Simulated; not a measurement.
# Which magnetic order has the lowest energy in MnAu₂?

MnAu₂ in the tetragonal space group I4/mmm; a = 3.388 Å and c = 8.755 Å. Several collinear patterns were run to self-consistency, and a Heisenberg model was made from the exchange couplings of one of them. Level: PBEsol.

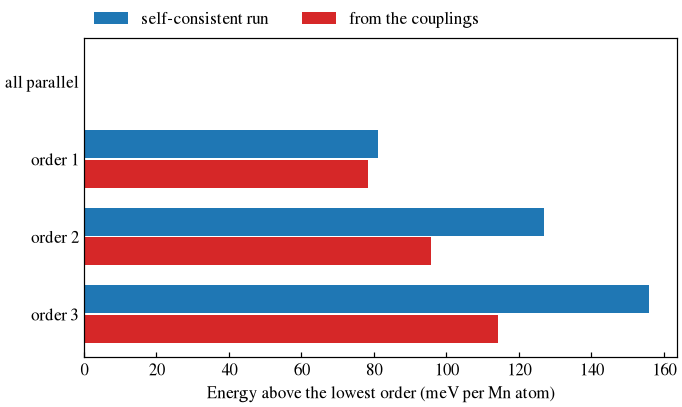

The table tells how many Mn neighbours at a given distance are antiparallel, for the strongest couplings that tell these orders apart (J in meV). Turning one neighbour from parallel to antiparallel adds 2J to the energy per atom. Other couplings, not listed, change the energies by up to 5.41 meV.

| order | of 4 at 3.39 Å (J = 10.1) | of 4 at 4.79 Å (J = 2.74) | of 8 at 4.99 Å (J = 5.35) | of 16 at 6.92 Å (J = 0.56) | of 8 at 8.42 Å (J = −1.60) | self-consistent (meV) | from couplings (meV) |
| --- | --- | --- | --- | --- | --- | --- | --- |
| all parallel | 0 | 0 | 0 | 0 | 0 | 0.00 | 0.00 |
| order 1 | 0 | 0 | 8 | 16 | 8 | 81.1 | 78.5 |
| order 2 | 2 | 4 | 4 | 8 | 4 | 127.0 | 95.8 |
| order 3 | 4 | 0 | 4 | 8 | 4 | 155.9 | 114.3 |

Of the four collinear orders, the one with all moments parallel is lowest. Order 3 costs the most, 155.9 meV. Other patterns weren't tried. The couplings, taken from small rotations in the lowest state, give these energies only roughly: they are off by up to 41.6 meV. The real crystal takes a spiral order below about 360 K (arXiv:2205.13112), which collinear runs can't give. The cell is a computed one from the Materials Project, not a measured one.

What the underlying runs cost (PBEsol, spin-polarised, MnAu2, cutoff 420 eV), all on 4 threads of Arm Neoverse V1, shared host:

| run | atoms | k-mesh | wall time |
| --- | --- | --- | --- |
| SCF | 3 | 16×16×16 | 24 s |
| SCF | 6 | 16×16×8 | 46 s |
| SCF | 6 | 8×16×16 | 27 s |
| SCF | 6 | 16×8×16 | 75 s |
| SCF, exchange couplings and bands, from a saved state | 3 | 16×16×16 | 49 min |

Each time is that of one step. Some steps read the files of earlier runs, which need not all be listed here.
